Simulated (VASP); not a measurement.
# Atoms in Ti₂O

Ti₂O, trigonal, space group P3̄m1 (No. 164), a = 2.955 Å and c = 4.824 Å. Cell and atoms were relaxed with r²SCAN in VASP.

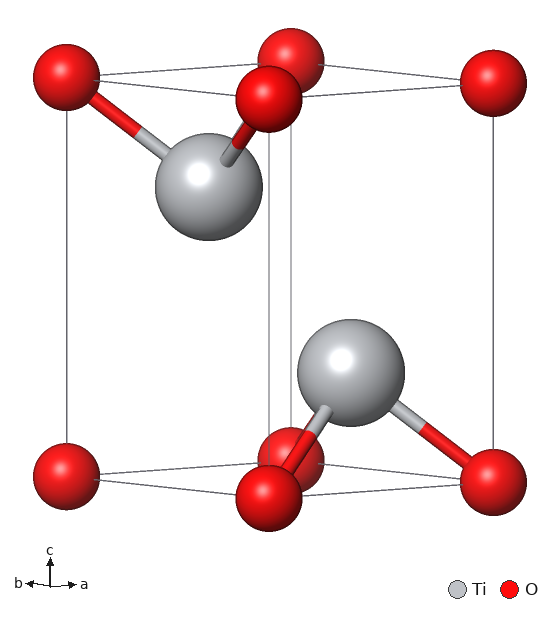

The frame is the conventional cell.

Around each Ti lie three O, 2.15 Å away. Each O is bound to six Ti. The bonds drawn link the atoms into layers; none run from one layer to the next.

With 1 formula unit in a cell of 36.5 Å³ the density is 5.08 g/cm³.

Measured cost: 4.2 min on 4 MPI ranks of Intel Xeon 6975P-C (Granite Rapids), shared host (VASP, cell relaxation, r2SCAN, Ti2O, 3 atoms, k-mesh 18×18×10, cutoff 520 eV).
